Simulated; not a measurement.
# Cl₃H₃O₄SiTi: a spread of methods and bases

How do the results and run time of Cl₃H₃O₄SiTi respond when the settings are drawn wide?

The runs use an electronic-structure code, Gaussian basis; the settings change from run to run.

## (1) The relaxed structure

The structure was relaxed beforehand with PBE0-D4 in a triple-zeta def2 set.

SMILES `O[Si](O)(O)[O][Ti]([Cl])([Cl])[Cl]`, 12 atoms, charge 0, spin multiplicity 1.

Atoms are counted from 1 here; the program's logs count them from 0.

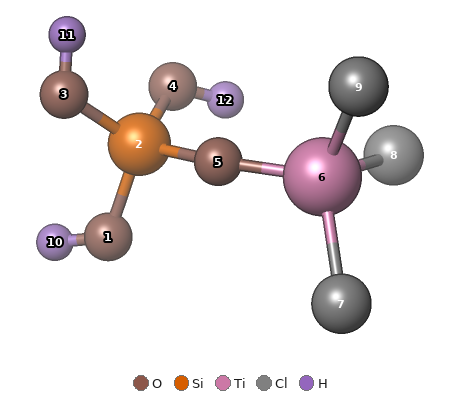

The structure; oxygen brown, silicon orange, titanium pink, chlorine grey, hydrogen purple; atoms are numbered from 1 in the order of the file.

## (2) PBE0-DH/def2-mTZVPP

Options: finite nuclei.

The input, in.yaml:

```yaml
crystal:
  periodic: [false, false, false]
  atoms:
    - {symbol: O, position_ang: [1.013312, 0.567316, -1.888271]}
    - {symbol: Si, position_ang: [0.741556, -0.501882, -0.703442]}
    - {symbol: O, position_ang: [2.131084, -1.229438, -0.301093]}
    - {symbol: O, position_ang: [-0.342523, -1.666713, -1.038527]}
    - {symbol: O, position_ang: [0.143253, 0.419795, 0.529513]}
    - {symbol: Ti, position_ang: [-1.099759, 1.182498, 1.479899]}
    - {symbol: Cl, position_ang: [-0.976833, 3.346121, 1.283244]}
    - {symbol: Cl, position_ang: [-2.999344, 0.454363, 0.667923]}
    - {symbol: Cl, position_ang: [-0.897026, 0.579605, 3.564475]}
    - {symbol: H, position_ang: [1.556285, 0.291549, -2.627845]}
    - {symbol: H, position_ang: [2.077573, -2.070283, 0.155737]}
    - {symbol: H, position_ang: [-1.270577, -1.428333, -1.087612]}
basis:
  gaussian: {orbitals: def2-mTZVPP, nuclear_model: gaussian}
hamiltonian: {xc: {name: PBE0-DH}}
output: {forces: true}
```

Command:

```bash
dft run in.yaml --threads 4 --pin off --events-out ev --progress --plain --max-ram 66560MiB --backend cpu
```

Standard output, shortened:

```text
Functional definition: PBE0-DH
  name "PBE0-DH"
  cite "Brémond & Adamo, J. Chem. Phys. 135, 024106 (2011) doi:10.1063/1.3604569"
  cite "Perdew, Burke & Ernzerhof, Phys. Rev. Lett. 77, 3865 (1996) doi:10.1103/PhysRevLett.77.3865"
[...]
2320 factors; integrals over basis functions are off by at most 9.2e-4 eV
[...]
mean field -76773.73484699 eV, -2821.3827165203 hartree, gradient 9.3e-6 eV, S^2 0.000000; 0 other end points of the search recorded, 0 dependent functions left out
29 core orbitals not correlated: weight in the atoms' cores, before any rotation towards them, 1.000 or more for the frozen orbitals, at most 0.000 for the correlated occupied ones
reference -76773.73487241 eV, -2821.3827174544 hartree; 32, 32 occupied and 191, 191 virtual orbitals, 2320 factors
second order -60.46335958 eV of doubles, -0.00000000 eV of singles
[...]
Total energy: -76781.29279236 eV, -2821.6604658896 hartree
Atom 0 at     1.013312     0.567316    -1.888271 Å, force     0.093337    -0.081658    -0.090645 eV/Å
Atom 1 at     0.741556    -0.501882    -0.703442 Å, force    -0.062017     0.005551     0.003278 eV/Å
Atom 2 at     2.131084    -1.229438    -0.301093 Å, force    -0.043299    -0.112863     0.081932 eV/Å
Atom 3 at    -0.342523    -1.666713    -1.038527 Å, force    -0.117999     0.068315    -0.004133 eV/Å
Atom 4 at     0.143253     0.419795     0.529513 Å, force     0.190291    -0.074029    -0.102043 eV/Å
Atom 5 at    -1.099759     1.182498     1.479899 Å, force    -0.041990    -0.008886    -0.002643 eV/Å
Atom 6 at    -0.976833     3.346121     1.283244 Å, force     0.003078     0.120052    -0.004610 eV/Å
Atom 7 at    -2.999344     0.454363     0.667923 Å, force    -0.101703    -0.030994    -0.033944 eV/Å
Atom 8 at    -0.897026     0.579605     3.564475 Å, force     0.007937    -0.025892     0.112483 eV/Å
Atom 9 at     1.556285     0.291549    -2.627845 Å, force    -0.086320     0.054034     0.113065 eV/Å
Atom 10 at     2.077573    -2.070283     0.155737 Å, force     0.014518     0.131974    -0.080787 eV/Å
Atom 11 at    -1.270577    -1.428333    -1.087612 Å, force     0.144167    -0.045605     0.008047 eV/Å
Dipole moment:     0.153587    -0.420276    -0.328914 e Å
```

It took 34 s on 4 threads of AMD EPYC 7R13, shared host; peak memory 1.3 GiB.

Largest force 0.228 eV/Å, dipole 2.67 D.

## (3) SPW92/aug-cc-pVDZ

Edit in.yaml of step 2 so:

```diff
@@ -16,4 +16,4 @@
 basis:
-  gaussian: {orbitals: def2-mTZVPP, nuclear_model: gaussian}
-hamiltonian: {xc: {name: PBE0-DH}}
+  gaussian: {orbitals: aug-cc-pVDZ}
+hamiltonian: {xc: {name: SPW92}}
 output: {forces: true}
```

Command:

```bash
dft run in.yaml --threads 4 --pin off --events-out ev --progress --plain --max-ram 66560MiB --backend cuda --devices 0, --max-vram 37GiB
```

Standard output, shortened:

```text
Functional definition: SPW92
  name "SPW92"
  cite "Dirac, Proc. Camb. Phil. Soc. 26, 376 (1930) doi:10.1017/S0305004100016108"
  cite "Slater, Phys. Rev. 81, 385 (1951) doi:10.1103/PhysRev.81.385"
  cite "Perdew & Wang, Phys. Rev. B 45, 13244 (1992) doi:10.1103/PhysRevB.45.13244"
[...]
2706 factors; their error is unknown
[...]
mean field -76546.78412665 eV, -2813.0424313804 hartree, gradient 5.7e-5 eV, S^2 0.000000; 0 other end points of the search recorded, 0 dependent functions left out
[...]
reference -76546.78422216 eV, -2813.0424348905 hartree; 61, 61 occupied and 225, 225 virtual orbitals, 2706 factors
Total energy: -76546.78422216 eV, -2813.0424348905 hartree
Atom 0 at     1.013312     0.567316    -1.888271 Å, force    -0.232758     1.010228    -0.131339 eV/Å
Atom 1 at     0.741556    -0.501882    -0.703442 Å, force    -0.083839    -0.091003    -0.067757 eV/Å
Atom 2 at     2.131084    -1.229438    -0.301093 Å, force     0.981713     0.204493    -0.099771 eV/Å
Atom 3 at    -0.342523    -1.666713    -1.038527 Å, force     0.045613    -1.008762    -0.135784 eV/Å
Atom 4 at     0.143253     0.419795     0.529513 Å, force    -0.341887     0.620748     0.724877 eV/Å
Atom 5 at    -1.099759     1.182498     1.479899 Å, force    -0.140488     0.038809     0.065473 eV/Å
Atom 6 at    -0.976833     3.346121     1.283244 Å, force    -0.011923    -0.202331     0.019854 eV/Å
Atom 7 at    -2.999344     0.454363     0.667923 Å, force     0.212956     0.049824     0.060181 eV/Å
Atom 8 at    -0.897026     0.579605     3.564475 Å, force    -0.018939     0.061864    -0.201122 eV/Å
Atom 9 at     1.556285     0.291549    -2.627845 Å, force     0.438509    -0.218598    -0.588871 eV/Å
Atom 10 at     2.077573    -2.070283     0.155737 Å, force    -0.050051    -0.684427     0.369890 eV/Å
Atom 11 at    -1.270577    -1.428333    -1.087612 Å, force    -0.798907     0.219154    -0.015631 eV/Å
Dipole moment:     0.153155    -0.415701    -0.331931 e Å
```

It took 7 s on 1 × H100 (card shared with other runs) with 4 threads of AMD EPYC 7R13, shared host; peak host memory 0.9 GiB.

Largest force 1.045 eV/Å, dipole 2.66 D.

## (4) HF/def2-TZVPP

Set apart from the defaults: atoms shaken by 0.08 Å, high accuracy.

The input, in.yaml:

```yaml
crystal:
  periodic: [false, false, false]
  atoms:
    - {symbol: O, position_ang: [0.957602, 0.636787, -1.889534]}
    - {symbol: Si, position_ang: [0.696329, -0.582975, -0.719560]}
    - {symbol: O, position_ang: [2.224406, -1.194193, -0.407613]}
    - {symbol: O, position_ang: [-0.484166, -1.741073, -1.044928]}
    - {symbol: O, position_ang: [0.186281, 0.443032, 0.579411]}
    - {symbol: Ti, position_ang: [-1.020459, 1.148515, 1.531057]}
    - {symbol: Cl, position_ang: [-1.000477, 3.357975, 1.430142]}
    - {symbol: Cl, position_ang: [-2.989138, 0.550227, 0.588729]}
    - {symbol: Cl, position_ang: [-0.850467, 0.482968, 3.554808]}
    - {symbol: H, position_ang: [1.597262, 0.306660, -2.696354]}
    - {symbol: H, position_ang: [1.998403, -2.132461, 0.244822]}
    - {symbol: H, position_ang: [-1.429585, -1.603678, -1.028729]}
basis:
  gaussian: {orbitals: def2-TZVPP}
hamiltonian: {xc: {name: HF}}
accuracy: high
output: {forces: true}
```

The command is unchanged.

Standard output, shortened:

```text
Functional definition: HF
  name "HF"
  cite "Fock, Z. Phys. 61, 126 (1930) doi:10.1007/BF01340294"
  parent pbe
[...]
6760 factors; integrals over basis functions are off by at most 1.0e-7 eV
[...]
mean field -76672.06815857 eV, -2817.6465346331 hartree, gradient 1.7e-8 eV, S^2 0.000000; 0 other end points of the search recorded, 0 dependent functions left out
[...]
reference -76672.06815857 eV, -2817.6465346331 hartree; 61, 61 occupied and 337, 337 virtual orbitals, 6760 factors
Total energy: -76672.06815857 eV, -2817.6465346331 hartree
Atom 0 at     0.957602     0.636787    -1.889534 Å, force     2.441045    -4.123121    -2.295961 eV/Å
Atom 1 at     0.696329    -0.582975    -0.719560 Å, force     0.191692     2.540413    -0.809101 eV/Å
Atom 2 at     2.224406    -1.194193    -0.407613 Å, force    -4.224882    -5.118538     3.427536 eV/Å
Atom 3 at    -0.484166    -1.741073    -1.044928 Å, force     1.757592     1.681597     0.662886 eV/Å
Atom 4 at     0.186281     0.443032     0.579411 Å, force     1.272640    -2.481940    -2.240022 eV/Å
Atom 5 at    -1.020459     1.148515     1.531057 Å, force    -1.588932     1.176697    -0.899078 eV/Å
Atom 6 at    -1.000477     3.357975     1.430142 Å, force     0.176398    -0.016253     0.044792 eV/Å
Atom 7 at    -2.989138     0.550227     0.588729 Å, force     0.383501    -0.068217     0.262682 eV/Å
Atom 8 at    -0.850467     0.482968     3.554808 Å, force     0.103270    -0.498634     1.330062 eV/Å
Atom 9 at     1.597262     0.306660    -2.696354 Å, force    -3.188635     1.642751     3.992811 eV/Å
Atom 10 at     1.998403    -2.132461     0.244822 Å, force     1.688239     5.005519    -3.543895 eV/Å
Atom 11 at    -1.429585    -1.603678    -1.028729 Å, force     0.988071     0.259726     0.067287 eV/Å
Dipole moment:     0.256995    -0.757203    -0.219616 e Å
```

Wall time 14 s (1 × H100 (card shared with other runs) with 4 threads of AMD EPYC 7R13, shared host); peak host memory 1.6 GiB.

Largest force 7.470 eV/Å, dipole 3.98 D.

## (5) LC-wPBE/def2-SVPD

The input, in.yaml:

```yaml
crystal:
  periodic: [false, false, false]
  atoms:
    - {symbol: O, position_ang: [1.013312, 0.567316, -1.888271]}
    - {symbol: Si, position_ang: [0.741556, -0.501882, -0.703442]}
    - {symbol: O, position_ang: [2.131084, -1.229438, -0.301093]}
    - {symbol: O, position_ang: [-0.342523, -1.666713, -1.038527]}
    - {symbol: O, position_ang: [0.143253, 0.419795, 0.529513]}
    - {symbol: Ti, position_ang: [-1.099759, 1.182498, 1.479899]}
    - {symbol: Cl, position_ang: [-0.976833, 3.346121, 1.283244]}
    - {symbol: Cl, position_ang: [-2.999344, 0.454363, 0.667923]}
    - {symbol: Cl, position_ang: [-0.897026, 0.579605, 3.564475]}
    - {symbol: H, position_ang: [1.556285, 0.291549, -2.627845]}
    - {symbol: H, position_ang: [2.077573, -2.070283, 0.155737]}
    - {symbol: H, position_ang: [-1.270577, -1.428333, -1.087612]}
basis:
  gaussian: {orbitals: def2-SVPD}
hamiltonian: {xc: {name: LC-wPBE}}
output: {forces: true}
```

Command:

```bash
dft run in.yaml --threads 4 --pin off --events-out ev --progress --plain --max-ram 66560MiB --backend cpu
```

Standard output, shortened:

```text
Functional definition: LC-wPBE
  name "LC-wPBE"
  cite "Vydrov & Scuseria, J. Chem. Phys. 125, 234109 (2006) doi:10.1063/1.2409292"
  cite "Heyd & Scuseria, J. Chem. Phys. 120, 7274 (2004) doi:10.1063/1.1668634"
  cite "Ernzerhof & Perdew, J. Chem. Phys. 109, 3313 (1998) doi:10.1063/1.476928"
  cite "Perdew, Burke & Ernzerhof, Phys. Rev. Lett. 77, 3865 (1996) doi:10.1103/PhysRevLett.77.3865"
  parent pbe
[...]
2364 factors; their error is unknown
959 factors; integrals over basis functions are off by at most 4.0e-5 eV
[...]
mean field -76765.50569856 eV, -2821.0803008935 hartree, gradient 3.4e-5 eV, S^2 0.000000; 0 other end points of the search recorded, 0 dependent functions left out
[...]
reference -76765.50569857 eV, -2821.0803008939 hartree; 61, 61 occupied and 194, 194 virtual orbitals, 2364 factors
Total energy: -76765.50569857 eV, -2821.0803008939 hartree
[...]
Atom 2 at     2.131084    -1.229438    -0.301093 Å, force     0.545879    -0.278777     0.165042 eV/Å
Atom 3 at    -0.342523    -1.666713    -1.038527 Å, force    -0.404960    -0.416203    -0.092312 eV/Å
Atom 4 at     0.143253     0.419795     0.529513 Å, force    -0.877099     0.737958     0.966789 eV/Å
Atom 5 at    -1.099759     1.182498     1.479899 Å, force     0.428824    -0.212593    -0.269601 eV/Å
Atom 6 at    -0.976833     3.346121     1.283244 Å, force    -0.014076    -0.194637     0.019027 eV/Å
Atom 7 at    -2.999344     0.454363     0.667923 Å, force     0.163344     0.048143     0.056319 eV/Å
Atom 8 at    -0.897026     0.579605     3.564475 Å, force    -0.021257     0.051118    -0.184697 eV/Å
Atom 9 at     1.556285     0.291549    -2.627845 Å, force     0.055443     0.061024    -0.140605 eV/Å
Atom 10 at     2.077573    -2.070283     0.155737 Å, force     0.091237    -0.122010     0.067327 eV/Å
Atom 11 at    -1.270577    -1.428333    -1.087612 Å, force    -0.156639    -0.070411    -0.031415 eV/Å
Dipole moment:     0.161219    -0.435143    -0.342196 e Å
```

Run time: 9 s. Hardware: 4 threads of AMD EPYC 7R13, shared host; peak memory 1 GiB.

Largest force 1.500 eV/Å, dipole 2.77 D.

## (6) LC-wPBE/cc-pVDZ

Options: charge +1, multiplicity 2, the search for lower states set to full.

Edit in.yaml of step 5 so:

```diff
@@ -16,4 +16,6 @@
 basis:
-  gaussian: {orbitals: def2-SVPD}
+  gaussian: {orbitals: cc-pVDZ}
+total_charge: 1
+magnetization: {spin_polarized: true, initial_magnetization: 1}
 hamiltonian: {xc: {name: LC-wPBE}}
-output: {forces: true}
+scf: {lower_state_search: full}
```

The command is unchanged.

Standard output, shortened:

```text
Functional definition: LC-wPBE
  name "LC-wPBE"
  cite "Vydrov & Scuseria, J. Chem. Phys. 125, 234109 (2006) doi:10.1063/1.2409292"
  cite "Heyd & Scuseria, J. Chem. Phys. 120, 7274 (2004) doi:10.1063/1.1668634"
  cite "Ernzerhof & Perdew, J. Chem. Phys. 109, 3313 (1998) doi:10.1063/1.476928"
  cite "Perdew, Burke & Ernzerhof, Phys. Rev. Lett. 77, 3865 (1996) doi:10.1103/PhysRevLett.77.3865"
  parent pbe
[...]
2209 factors; their error is unknown
585 factors; integrals over basis functions are off by at most 7.7e-5 eV
[...]
mean field -76776.16819389 eV, -2821.4721403694 hartree, gradient 5.7e-6 eV, S^2 0.812514; 10 other end points of the search recorded, 0 dependent functions left out
reference -76776.16819390 eV, -2821.4721403699 hartree; 61, 60 occupied and 125, 126 virtual orbitals, 2209 factors
Total energy: -76776.16819390 eV, -2821.4721403699 hartree
```

Run time: 66 s. Hardware: 4 threads of AMD EPYC 7R13, shared host; peak memory 1.5 GiB.

⟨S²⟩ 0.813.

(Part 1 of 2 ends here.)
